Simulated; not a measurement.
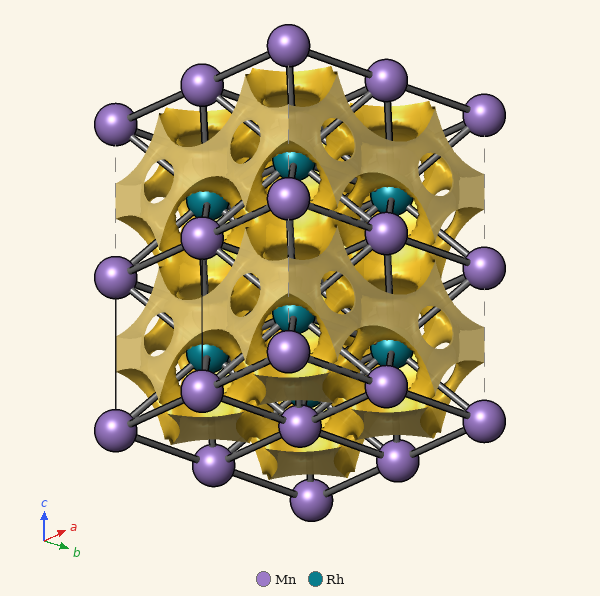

The yellow surface encloses the points that the centre of a probe sphere of radius 0.10 Å can occupy in MnRh (P4/mmm, No. 123), computed on a grid of about 0.12 Å (2×2×2 cells shown, view from a free direction; pale faces close the region where the box cuts it).

Hard-sphere model; metallic radii: Mn 1.27 Å, Rh 1.34 Å.

Source of the atomic positions: a calculation's input that goes back to an entry of the Crystallography Open Database (an earlier step may have relaxed or displaced it).

```cif
data_structure
_symmetry_space_group_name_H-M 'P4/mmm'
_symmetry_Int_Tables_number 123
_cell_length_a 2.7789
_cell_length_b 2.7789
_cell_length_c 3.5600
_cell_angle_alpha 90.000
_cell_angle_beta 90.000
_cell_angle_gamma 90.000
_cell_volume 27.49
loop_
_atom_site_label
_atom_site_type_symbol
_atom_site_symmetry_multiplicity
_atom_site_Wyckoff_symbol
_atom_site_fract_x
_atom_site_fract_y
_atom_site_fract_z
_atom_site_occupancy
Mn1 Mn 1 a 0.00000 0.00000 0.00000 1
Rh1 Rh 1 d 0.50000 0.50000 0.50000 1
```

Q: Do these regions connect?

A: Where they connect, they form a three-dimensional network.

Q: What share of the cell can the probe's centre reach?

A: About 17 % of the volume (4.7 Å³ of 27.5 Å³).

Q: Give the largest included and the largest free sphere.

A: The largest sphere that fits anywhere has a diameter of 1.03 Å; the largest that can travel through the crystal, about 0.5 Å.

Q: How does the connectivity change as the probe shrinks?

A: Below a radius of about 0.27 Å the space forms a two-dimensional network in layers parallel to (001). Below a radius of about 0.24 Å the space forms a three-dimensional network. These are grid estimates, good to about 0.05 Å.

The PBE single point behind this (2 atoms in its input) took 43 s of wall time on one thread (processor not recorded). The program was a development build.
